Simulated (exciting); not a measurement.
# N K-edge absorption of Ca2NF, all-electron BSE, part 2 of 3

Wanted: the near-edge spectrum and the bound core excitons at the N K edge of Ca2NF.

exciting sodium; X-ray absorption, core-level Bethe-Salpeter equation, exchange and statically screened direct term, Tamm-Dancoff, all-electron LAPW+lo LDA.

So far. Step 3 (A richer basis for the empty states): Against the first ground state the total energy moves by -10 meV an atom and the gap by 0.00 eV.

### 4. Screening, kernels and BSE for N atom 4

The absorber has 6 Ca at 2.40 Å (octahedral, site symmetry -3m).

File input.xml:

```
<input>
  <title>Ca2NF</title>
  <structure speciespath="." autormt="false" epslat="1.0e-5">
    <crystal>
      <basevect>3.3481064063 1.9330301350 11.0010794904</basevect>
      <basevect>-3.3481064063 1.9330301350 11.0010794904</basevect>
      <basevect>0.0000000000 -3.8660602699 11.0010794904</basevect>
    </crystal>
    <species speciesfile="Ca.xml" rmt="2.464">
      <atom coord="0.7385980000 0.7385980000 0.7385980000"/>
      <atom coord="0.2614020000 0.2614020000 0.2614020000"/>
    </species>
    <species speciesfile="F.xml" rmt="2.300">
      <atom coord="0.5000000000 0.5000000000 0.5000000000"/>
    </species>
    <species speciesfile="N.xml" rmt="1.937">
      <atom coord="0.0000000000 0.0000000000 0.0000000000"/>
    </species>
  </structure>
  <groundstate do="skip" xctype="LDA_PW" ngridk="4 4 4" rgkmax="7" gmaxvr="14" nempty="8" swidth="0.001" maxscl="100" epsengy="1e-5"/>
  <xs xstype="BSE" ngridk="3 3 3" ngridq="3 3 3" vkloff="0.097 0.273 0.493" rgkmax="7" nempty="37" gqmax="3" lmaxapwwf="5" lmaxemat="2" broad="0.01654" tevout="true">
    <energywindow intv="13.232 14.849" points="439"/>
    <screening screentype="full" nempty="58"/>
    <BSE xas="true" xasspecies="3" xasatom="1" xasedge="K" bsetype="singlet" nstlxas="1 33"/>
    <qpointset>
      <qpoint>0 0 0</qpoint>
    </qpointset>
    <plan>
      <doonly task="xsgeneigvec"/>
      <doonly task="writepmatxs"/>
      <doonly task="scrgeneigvec"/>
      <doonly task="scrwritepmat"/>
      <doonly task="screen"/>
      <doonly task="scrcoulint"/>
      <doonly task="exccoulint"/>
    </plan>
  </xs>
</input>
```

File input.xml for the last start (plan only):

```
  <plan>
    <doonly task="bse"/>
  </plan>
```

Launch:

```bash
> OMP_NUM_THREADS=1 mpirun -n 2 exciting
> OMP_NUM_THREADS=2 exciting
```

Numbers of over 12 decimals in the logs are rounded to 6 here.

What it wrote:

```text
| EXCITING SODIUM started for task xsgeneigvec ( 301)                          =
One-shot GS runs for BSE calculations
One-shot GS runs for k+qmt/2 grids
Info(xsgeneigvec): Generating eigenvectors for Q-point      1
Info(xsgeneigvec): Generation of eigenvectors finished
| EXCITING SODIUM started for task writepmatxs ( 320)                          =
Info(writepmatxs): Momentum matrix elements finished
| EXCITING SODIUM started for task scrgeneigvec ( 401)                         =
One-shot GS runs for BSE calculations
One-shot GS runs for k+qmt/2 grids
Info(xsgeneigvec): Generating eigenvectors for Q-point      1
Using screening GS parameters.
Info(xsgeneigvec): Generation of eigenvectors finished
| EXCITING SODIUM started for task scrwritepmat ( 420)                         =
Info(writepmatxs): Momentum matrix elements finished
Info(scrwritepmat): Momentum matrix elements for screening finished
| EXCITING SODIUM started for task screen ( 430)                               =
Info(screenlauncher): Calculating screening for unshifted q-grid.
Info(screenlauncher): Number of q points:       6
Info(screenlauncher): lowest (partially)  unoccupied state:     17
Info(screenlauncher): highest (partially) occupied state  :     16
Info(screenlauncher): number of occupied states considered:   16
Info(screenlauncher): number of unoccupied states considered:   59
Info(screenlauncher): Starting loop over q-points
Info(screenlauncher): Screening for unshifted q-grid finished
Info(screenlauncher): Screening finished
| EXCITING SODIUM started for task scrcoulint ( 440)                           =
Info(scrcoulintlauncher): Setting up screened Coulomb interaction matrix W.
Info(scrcoulintlauncher): Using momentum transfer vectors from list :   1 to  1
Info(scrcoulintlauncher): Calculating screened Coulomb interaction matrix W
Info(scrcoulintlauncher): Momentum transfer list index: iqmt=  1
Info(scrcoulintlauncher): Momentum transfer: vqmtl=   0.000   0.000   0.000
Info(scrcoulintlauncher): Calculating RR block of W
Info(scrcoulint): Inspecting occupations...
Info(setranges_modxs): Number of non-reduced k-points:       27
Info(setranges_modxs): Number of states considered:       54
Info(setranges_modxs): Number of (partially) occupied states:        2
Info(setranges_modxs): Highest (partially) occupied states:       16
Info(setranges_modxs): Number of (partially) unoccupied states:       38
Info(setranges_modxs): Lowest (partially) unoccupied states:       17
Info(scrcoulint): Selecting transitions...
Info(select_transitions): Inspecting transitions in the  band interval:
  lowest occupied state:   1
  highest occupied state:   2
  lowest unoccupied state:  17
  highest unoccupied state:  49
  Opening gap with a scissor of:      0.000/H      0.000/eV
Info(select_transitions): Number of participating transitions:    1782
Info(scrcoulint): Size of file SCCLI will be about     0.024536 GB
Info(scrcoulint): Using q-grid
Info(scrcoulint): Number of reduced q-points:      6
Info(scrcoulint): Number of non-reduced q-points:     27
Info(scrcoulint): Calculating W(G1,G2,qr) fourier coefficients
Info(scrcoulint): Calculating W matrix elements
Info(scrcoulintlauncher): Screened coulomb interaction finished for iqmt=   1
| EXCITING SODIUM started for task exccoulint ( 441)                           =
Info(exccoulintlauncher): Setting up exchange interaction matrix V.
Info(exccoulintlauncher): Using momentum transfer vectors from list :   1 to  1
Info(exccoulintlauncher):Calculating exchange interaction matrix V
Info(exccoulintlauncher): Momentum transfer list index: iqmt=  1
Info(exccoulintlauncher): Momentum transfer: vqmtl=   0.000   0.000   0.000
Info(exccoulintlauncher): Calculating RR block of V
Info(exccoulint): Inspecting occupations...
Info(setranges_modxs): Number of non-reduced k-points:       27
Info(setranges_modxs): Number of states considered:       54
Info(setranges_modxs): Number of (partially) occupied states:        2
Info(setranges_modxs): Highest (partially) occupied states:       16
Info(setranges_modxs): Number of (partially) unoccupied states:       38
Info(setranges_modxs): Lowest (partially) unoccupied states:       17
Info(exccoulint): Selecting transitions...
Info(select_transitions): Inspecting transitions in the  band interval:
  lowest occupied state:   1
  highest occupied state:   2
  lowest unoccupied state:  17
  highest unoccupied state:  49
  Opening gap with a scissor of:      0.000/H      0.000/eV
Info(select_transitions): Number of participating transitions:    1782
Info(exccoulint): Size of file EXCLI will be about     0.024536 GB
Info(exccoulint): Generating plane wave matrix elements for momentum transfer iqmt=   1
  Timing (in seconds)	   :     338.235
Info(exccoulint): Generating V matrix elements
Info(exccoulint): Zeroing Coulomb potential at G+qmt index:  1
Info(exccoulintlauncher): Exchange interaction finished for iqmt=   1
| EXCITING SODIUM started for task bse ( 445)                                  =
Info(bselauncher): Init time:    0.688589
Info(bselauncher): Setting up and diagonalizing BSE Hamiltonian.
Info(bselauncher): Using momentum transfer vectors from list :   1 to  1
Info(bselauncher): Distributing qmt-points over   1 processes.
Info(bselauncher): BSE type: singlet
Info(bselauncher): Momentum transfer list index: iqmt=  1
Info(bselauncher): Momentum transfer: vqmtl=   0.000   0.000   0.000
Info(bse): Inspecting occupations...
Info(setranges_modxs): Number of non-reduced k-points:       27
Info(setranges_modxs): Number of states considered:       54
Info(setranges_modxs): Number of (partially) occupied states:        2
Info(setranges_modxs): Highest (partially) occupied states:       16
Info(setranges_modxs): Number of (partially) unoccupied states:       38
Info(setranges_modxs): Lowest (partially) unoccupied states:       17
Info(select_transitions): Inspecting transitions in the  band interval:
  lowest occupied state:   1
  highest occupied state:   2
  lowest unoccupied state:  17
  highest unoccupied state:  49
  Opening gap with a scissor of:      0.000/H      0.000/eV
Info(select_transitions): Number of participating transitions:    1782
Info(bse): Selecting transitions...
Info(bse):bsegap (eV):   372.549554
Info(bse): Assembling BSE matrix
  RR/RA blocks of global BSE-Hamiltonian:
  Size of the Hamiltonian:    1782
  Number of k-points:      27
  Distributing matrix to   1 processes
  Local matrix shape   1782 x  1782
Info(bse): max local RAM needed for BSE matrices ~     0.047319 GB
Info(setup_bse_block): Setting up RR part of hamiltonian
Info(setup_bse_block): Singlet spin state
Info(bse): Diagonalizing RR Hamiltonian (TDA)
Info(bse): Invoking Lapack routine ZHEEVR
      1782 eigen solutions found in the interval:
         i1=       1 i2=    1782
Info(bse): Writing excition energies and oscillator strengths to text file.
Info(makespectrum_dist): Making spectrum using formula for coupling with time reversed AR basis.
Info(makespectrum_dist): Using formalism for vanishing momentum transfer.
Info(writederived): Writing quantities derived from the macroscopic dielectric function.
Info(bselauncher): Spectrum finished for iqmt=  1
Info(bselauncher): All done for BSE type singlet
```

It took 15 min on 2 MPI ranks of Arm Neoverse V1, shared host.

Wall time by task: xsgeneigvec 7.8 s, writepmatxs 5.8 s, scrgeneigvec 5.1 s, scrwritepmat 3.3 s, screen 2.4 min, scrcoulint 6.1 min, exccoulint 5.7 min, bse 7.4 s.

The N K spectrum of N atom 4 (energy from the Kohn–Sham onset, core level to the lowest empty state found on the meshes used, 372.07 eV; the ground-state mesh sets it, and the shifted mesh has its lowest transition 0.48 eV above it; Im ε scaled to the maximum of the singlet run; cut below the end of the band set):

| E (eV) | isotropic | ε ⊥ c | ε ∥ c |
| --- | --- | --- | --- |
| -4.0 | 0.02 | 0.02 | 0.03 |
| -3.0 | 0.03 | 0.03 | 0.04 |
| -2.0 | 0.05 | 0.05 | 0.07 |
| -1.0 | 0.11 | 0.10 | 0.14 |
| 0.0 | 0.41 | 0.33 | 0.57 |
| 1.0 | 0.92 | 0.68 | 1.39 |
| 2.0 | 1.00 | 1.00 | 0.99 |
| 3.0 | 0.86 | 0.91 | 0.76 |
| 4.0 | 0.76 | 0.80 | 0.69 |
| 5.0 | 0.74 | 0.81 | 0.59 |
| 6.0 | 0.34 | 0.31 | 0.41 |
| 7.0 | 0.31 | 0.27 | 0.39 |
| 8.0 | 0.35 | 0.36 | 0.31 |
| 9.0 | 0.38 | 0.41 | 0.32 |
| 10.0 | 0.31 | 0.36 | 0.20 |
| 11.0 | 0.25 | 0.31 | 0.13 |
| 12.0 | 0.26 | 0.30 | 0.19 |
| 13.0 | 0.25 | 0.20 | 0.36 |
| 14.0 | 0.17 | 0.15 | 0.22 |
| 15.0 | 0.14 | 0.13 | 0.17 |
| 16.0 | 0.14 | 0.12 | 0.16 |
| 17.0 | 0.15 | 0.14 | 0.15 |
| 18.0 | 0.19 | 0.18 | 0.20 |
| 19.0 | 0.23 | 0.24 | 0.21 |
| 20.0 | 0.31 | 0.27 | 0.41 |
| 21.0 | 0.36 | 0.28 | 0.51 |

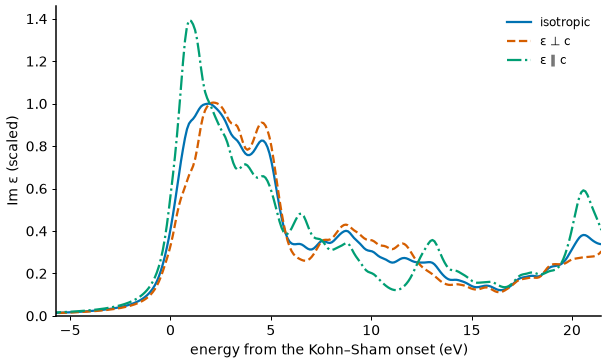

The N K edge of N atom 4.

Maxima (height): 1.9 eV (1.00), 4.5 eV (0.83), 8.7 eV (0.40), 11.6 eV (0.27) and 20.6 eV (0.38).

The Hamiltonian has 1782 rows. The lowest groups of eigenvalues and the brightest ones, on the scale above (the program counts from the shifted mesh's onset, 0.48 eV higher). Core spinors bring spin-forbidden partners, so dark means forbidden by spin or by symmetry, and the shifted mesh splits states that symmetry would keep together:

| energy (eV) | states within 10 meV | relative strength |
| --- | --- | --- |
| -0.305 | 2 | 0.066 |
| -0.215 | 2 | 0.050 |
| -0.169 | 2 | 0.070 |
| 0.063 | 2 | 0.28 |
| 0.115 | 2 | 0.097 |
| 0.353 | 2 | 0.16 |
| 0.809 | 1 | 1.00 |
| 0.927 | 2 | 0.36 |
| 1.251 | 1 | 0.47 |
| 1.979 | 1 | 0.37 |
| 2.036 | 2 | 0.32 |
| 8.646 | 2 | 0.34 |
| 8.861 | 2 | 0.36 |

### 5. Independent particles

input.xml, as its differences from that of step 4:

```diff
@@ -23,3 +23,3 @@
     <screening screentype="full" nempty="58"/>
-    <BSE xas="true" xasspecies="3" xasatom="1" xasedge="K" bsetype="singlet" nstlxas="1 33"/>
+    <BSE xas="true" xasspecies="3" xasatom="1" xasedge="K" bsetype="IP" nstlxas="1 33"/>
     <qpointset>
@@ -28,9 +28,3 @@
     <plan>
-      <doonly task="xsgeneigvec"/>
-      <doonly task="writepmatxs"/>
-      <doonly task="scrgeneigvec"/>
-      <doonly task="scrwritepmat"/>
-      <doonly task="screen"/>
-      <doonly task="scrcoulint"/>
-      <doonly task="exccoulint"/>
+      <doonly task="bse"/>
     </plan>
```

Launch:

```bash
> OMP_NUM_THREADS=2 exciting
```

What it wrote:

```text
| EXCITING SODIUM started for task bse ( 445)                                  =
Info(bselauncher): Init time:    0.688991
Info(bselauncher): Setting up and diagonalizing BSE Hamiltonian.
Info(bselauncher): Using momentum transfer vectors from list :   1 to  1
Info(bselauncher): Distributing qmt-points over   1 processes.
Info(bselauncher): BSE type: IP
Info(bselauncher): Momentum transfer list index: iqmt=  1
Info(bselauncher): Momentum transfer: vqmtl=   0.000   0.000   0.000
Info(bse): Inspecting occupations...
Info(setranges_modxs): Number of non-reduced k-points:       27
[...]
highest unoccupied state:  49
  Opening gap with a scissor of:      0.000/H      0.000/eV
Info(select_transitions): Number of participating transitions:    1782
Info(bse): Selecting transitions...
Info(bse):bsegap (eV):   372.549554
Info(bse): IP requested, nothing much to do
Info(bse): Writing excition energies and oscillator strengths to text file.
Info(makespectrum_dist): Making spectrum using formula for coupling with time reversed AR basis.
Info(makespectrum_dist): Using formalism for vanishing momentum transfer.
Info(writederived): Writing quantities derived from the macroscopic dielectric function.
Info(bselauncher): Spectrum finished for iqmt=  1
Info(bselauncher): All done for BSE type IP
```

Run time: 1.5 s. Hardware: 2 threads.

Maxima (height): 4.6 eV (0.67), 6.5 eV (0.97), 9.9 eV (0.51) and 13.1 eV (0.42). The spectrum differs from the singlet run by 66 % r.m.s. Moving the earlier curve by +2.9 eV leaves 31 %. The highest maximum lies at 6.5 eV (0.97), against 1.9 eV (1.00).

### 6. Exchange alone

input.xml, as its differences from that of step 5:

```diff
@@ -23,3 +23,3 @@
     <screening screentype="full" nempty="58"/>
-    <BSE xas="true" xasspecies="3" xasatom="1" xasedge="K" bsetype="IP" nstlxas="1 33"/>
+    <BSE xas="true" xasspecies="3" xasatom="1" xasedge="K" bsetype="RPA" nstlxas="1 33"/>
     <qpointset>
```

Launch:

```bash
> OMP_NUM_THREADS=2 exciting
```

What it wrote:

```text
| EXCITING SODIUM started for task bse ( 445)                                  =
Info(bselauncher): Init time:    0.692456
Info(bselauncher): Setting up and diagonalizing BSE Hamiltonian.
Info(bselauncher): Using momentum transfer vectors from list :   1 to  1
Info(bselauncher): Distributing qmt-points over   1 processes.
Info(bselauncher): BSE type: RPA
Info(bselauncher): Momentum transfer list index: iqmt=  1
Info(bselauncher): Momentum transfer: vqmtl=   0.000   0.000   0.000
Info(bse): Inspecting occupations...
Info(setranges_modxs): Number of non-reduced k-points:       27
[...]
Info(setup_bse_block): Setting up RR part of hamiltonian
Info(setup_bse_block): Using RPA approximation
Info(bse): Diagonalizing RR Hamiltonian (TDA)
Info(bse): Invoking Lapack routine ZHEEVR
      1782 eigen solutions found in the interval:
         i1=       1 i2=    1782
Info(bse): Writing excition energies and oscillator strengths to text file.
Info(makespectrum_dist): Making spectrum using formula for coupling with time reversed AR basis.
Info(makespectrum_dist): Using formalism for vanishing momentum transfer.
Info(writederived): Writing quantities derived from the macroscopic dielectric function.
Info(bselauncher): Spectrum finished for iqmt=  1
Info(bselauncher): All done for BSE type RPA
```

Elapsed: 9 s, on 2 threads.

Maxima (height): 4.7 eV (0.63), 6.6 eV (0.95), 9.9 eV (0.51) and 13.2 eV (0.43). The spectrum differs from the independent-particle run by 5 % r.m.s.

### 7. Direct term alone

input.xml, as its differences from that of step 6:

```diff
@@ -23,3 +23,3 @@
     <screening screentype="full" nempty="58"/>
-    <BSE xas="true" xasspecies="3" xasatom="1" xasedge="K" bsetype="RPA" nstlxas="1 33"/>
+    <BSE xas="true" xasspecies="3" xasatom="1" xasedge="K" bsetype="triplet" nstlxas="1 33"/>
     <qpointset>
```

Launch:

```bash
> OMP_NUM_THREADS=2 exciting
```

What it wrote:

```text
| EXCITING SODIUM started for task bse ( 445)                                  =
Info(bselauncher): Init time:    0.691108
Info(bselauncher): Setting up and diagonalizing BSE Hamiltonian.
Info(bselauncher): Using momentum transfer vectors from list :   1 to  1
Info(bselauncher): Distributing qmt-points over   1 processes.
Info(bselauncher): BSE type: triplet
Info(bselauncher): Momentum transfer list index: iqmt=  1
Info(bselauncher): Momentum transfer: vqmtl=   0.000   0.000   0.000
Info(bse): Inspecting occupations...
[...]
Info(setup_bse_block): Setting up RR part of hamiltonian
Info(setup_bse_block): Triplet spin state
Info(bse): Diagonalizing RR Hamiltonian (TDA)
Info(bse): Invoking Lapack routine ZHEEVR
      1782 eigen solutions found in the interval:
         i1=       1 i2=    1782
Info(bse): Writing excition energies and oscillator strengths to text file.
Info(makespectrum_dist): Making spectrum using formula for coupling with time reversed AR basis.
Info(makespectrum_dist): Using formalism for vanishing momentum transfer.
Info(writederived): Writing quantities derived from the macroscopic dielectric function.
Info(bselauncher): Spectrum finished for iqmt=  1
Info(bselauncher): All done for BSE type triplet
```

It took 9 s on 2 threads.

Maxima (height): 1.6 eV (1.06), 4.5 eV (0.80), 8.7 eV (0.39), 11.6 eV (0.26) and 20.6 eV (0.37). Against the singlet run the r.m.s. difference is 7 %. The highest maximum lies at 1.6 eV (1.06), against 1.9 eV (1.00).

### 8. Broadening

Changed against the first singlet run: half width (eV) from 0.45 to 1.35.

input.xml, as its differences from that of step 7:

```diff
@@ -20,6 +20,6 @@
   <groundstate do="skip" xctype="LDA_PW" ngridk="4 4 4" rgkmax="7" gmaxvr="14" nempty="8" swidth="0.001" maxscl="100" epsengy="1e-5"/>
-  <xs xstype="BSE" ngridk="3 3 3" ngridq="3 3 3" vkloff="0.097 0.273 0.493" rgkmax="7" nempty="37" gqmax="3" lmaxapwwf="5" lmaxemat="2" broad="0.01654" tevout="true">
+  <xs xstype="BSE" ngridk="3 3 3" ngridq="3 3 3" vkloff="0.097 0.273 0.493" rgkmax="7" nempty="37" gqmax="3" lmaxapwwf="5" lmaxemat="2" broad="0.04961" tevout="true">
     <energywindow intv="13.232 14.849" points="439"/>
     <screening screentype="full" nempty="58"/>
-    <BSE xas="true" xasspecies="3" xasatom="1" xasedge="K" bsetype="triplet" nstlxas="1 33"/>
+    <BSE xas="true" xasspecies="3" xasatom="1" xasedge="K" bsetype="singlet" nstlxas="1 33"/>
     <qpointset>
```

Launch:

```bash
> OMP_NUM_THREADS=2 exciting
```

What it wrote:

```text
| EXCITING SODIUM started for task bse ( 445)                                  =
Info(bselauncher): Init time:    0.688704
Info(bselauncher): Setting up and diagonalizing BSE Hamiltonian.
Info(bselauncher): Using momentum transfer vectors from list :   1 to  1
Info(bselauncher): Distributing qmt-points over   1 processes.
Info(bselauncher): BSE type: singlet
Info(bselauncher): Momentum transfer list index: iqmt=  1
Info(bselauncher): Momentum transfer: vqmtl=   0.000   0.000   0.000
Info(bse): Inspecting occupations...
[...]
Info(setup_bse_block): Setting up RR part of hamiltonian
Info(setup_bse_block): Singlet spin state
Info(bse): Diagonalizing RR Hamiltonian (TDA)
Info(bse): Invoking Lapack routine ZHEEVR
      1782 eigen solutions found in the interval:
         i1=       1 i2=    1782
Info(bse): Writing excition energies and oscillator strengths to text file.
Info(makespectrum_dist): Making spectrum using formula for coupling with time reversed AR basis.
Info(makespectrum_dist): Using formalism for vanishing momentum transfer.
Info(writederived): Writing quantities derived from the macroscopic dielectric function.
Info(bselauncher): Spectrum finished for iqmt=  1
Info(bselauncher): All done for BSE type singlet
```

Wall time 9 s (2 threads).

Against the singlet run the r.m.s. difference is 22 %. The highest maximum lies at 2.2 eV (0.75), against 1.9 eV (1.00). Only the width of each line changes; the area stays. A table step wider than the lines misses their tops.

| E (eV) | first run | this run |
| --- | --- | --- |
| -9.0 | 0.01 | 0.02 |
| -8.0 | 0.01 | 0.03 |
| -7.0 | 0.01 | 0.03 |
| -6.0 | 0.01 | 0.04 |
| -5.0 | 0.02 | 0.05 |
| -4.0 | 0.02 | 0.07 |
| -3.0 | 0.03 | 0.09 |
| -2.0 | 0.05 | 0.14 |
| -1.0 | 0.11 | 0.24 |
| 0.0 | 0.41 | 0.43 |
| 1.0 | 0.92 | 0.65 |
| 2.0 | 1.00 | 0.74 |
| 3.0 | 0.86 | 0.72 |
| 4.0 | 0.76 | 0.67 |
| 5.0 | 0.74 | 0.58 |
| 6.0 | 0.34 | 0.44 |
| 7.0 | 0.31 | 0.37 |
| 8.0 | 0.35 | 0.36 |
| 9.0 | 0.38 | 0.34 |
| 10.0 | 0.31 | 0.30 |
| 11.0 | 0.25 | 0.27 |
| 12.0 | 0.26 | 0.25 |
| 13.0 | 0.25 | 0.23 |
| 14.0 | 0.17 | 0.20 |
| 15.0 | 0.14 | 0.17 |
| 16.0 | 0.14 | 0.17 |
| 17.0 | 0.15 | 0.17 |
| 18.0 | 0.19 | 0.20 |
| 19.0 | 0.23 | 0.23 |
| 20.0 | 0.31 | 0.27 |
| 21.0 | 0.36 | 0.29 |

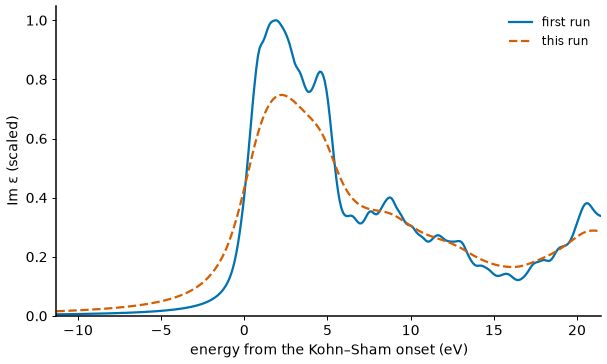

This run beside the first singlet run.

[end of part 2 of 3]

[Banner, clock and machine lines of the logs are left out without a mark of their own.]

[Logs are printed without paths, hosts, clocks, repeated set-up lines and the standing remarks that a program may print on its own settings, such as how far it seeks lower states.]

[Hosts, paths, dates, database ids (printed as entryN), source tags and the programs' standing remarks are cut or masked in the printed files.]
